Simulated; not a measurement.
# GeSb₂Te₄: density of states by element and shell

GeSb₂Te₄ in the trigonal space group R3̄m; a = 4.319 Å and c = 39.684 Å. Computed with PBEsol (a plane-wave cutoff of 420 eV and 10 × 10 × 10 k-points); the density of states was taken on 16 × 16 × 16 k-points. Zero is the Fermi level.

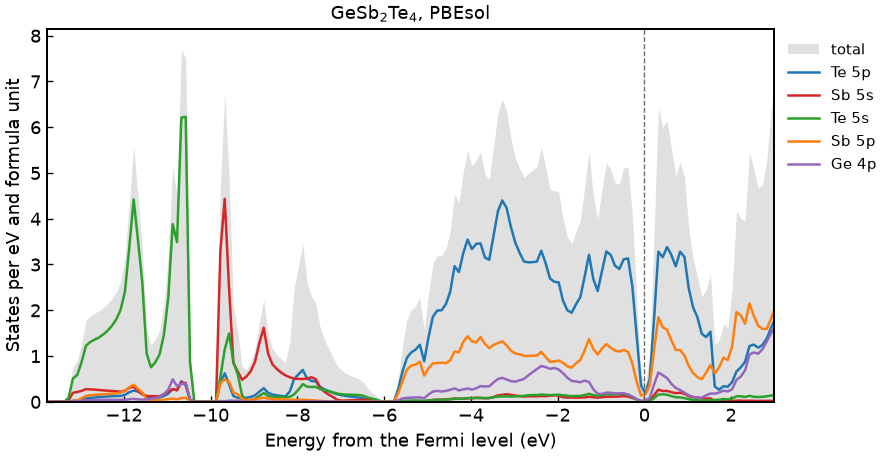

At the Fermi level lie 0.40 states per eV and formula unit, a mix of Te 5p (54 %) and Sb 5p (28 %). The Fermi level lies at a dip of the curve, which within 1.5 eV rises to 5.5 below and 6.4 above. The tallest filled peak in the plot stands near −10.7 eV and is mainly Te 5s (80 %).

Counted by oxidation states this would be a semiconductor: PBEsol makes gaps too small and may have closed this one. The run has no spin–orbit coupling, which matters for Te and Sb.

Run time: 2.5 min on 4 threads of Arm Neoverse V1, shared host (SCF, bands and DOS, PBEsol, GeSb2Te4, 7 atoms, k-mesh 10×10×10, cutoff 420 eV, dense mesh 16×16×16).
